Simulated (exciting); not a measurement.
# X-ray absorption near the F K edge of ScF₃, electron and core hole interacting

ScF₃ (space group Pm3̄m, No. 221), a = 4.012 Å. The absorbing F atom has two Sc at 2.01 Å as nearest neighbours. The F K edge comes from the Bethe–Salpeter equation on LDA bands in exciting, an all-electron program, with 29 empty bands on 4 × 4 × 4 k-points and a Lorentzian half width of 0.45 eV. One curve leaves out the interaction between the excited electron and the core hole.

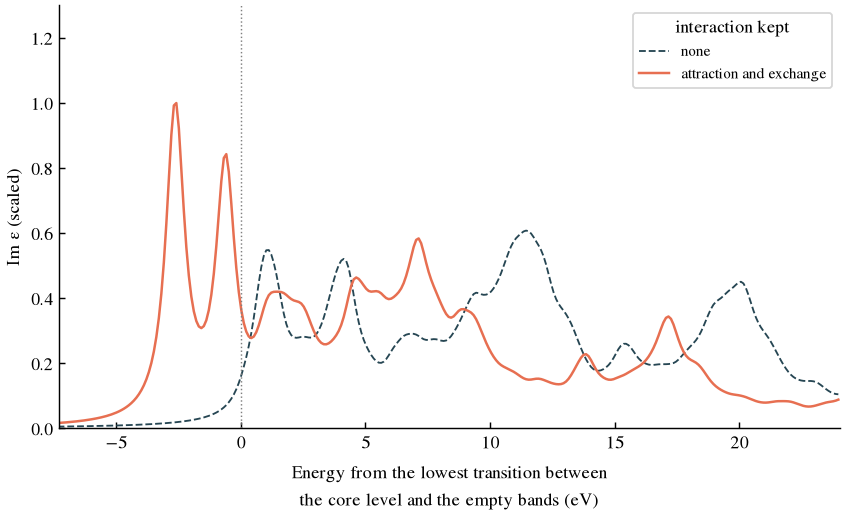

In the range drawn the curve without any interaction is highest at 11.5 eV, the one with the full interaction at −2.6 eV. Of the absorption drawn, the part below 3 eV rises from 16 to 40 %: the attraction between the electron and the hole moves weight down. The maxima at −2.6 and −0.6 eV lie under the onset: there the electron is bound to the core hole. On 64 k-points such energies aren't converged. With 64 k-points the small features at higher energy aren't all real. The computed onset is no measured edge energy, so only energy differences are shown.

Wall times in the study that this comes from, which may hold more runs than are used here (exciting, LDA, LAPW, ScF3, 4 atoms, k-mesh 4×4×4), on shared hosts:

| run | empty bands | hardware | runs | wall time |
| --- | --- | --- | --- | --- |
| SCF | – | 2 MPI ranks of Arm Neoverse V1 | 2 | 58 s each |
| core-level BSE | 29 | 2 MPI ranks of Arm Neoverse V1 | 1 | 28 min |
| independent-particle core spectrum, from stored matrix elements | 29 | 2 threads of Arm Neoverse V1 | 1 | 1.5 s |

Each time is that of one step. Some steps read the files of earlier runs, which need not all be listed here.
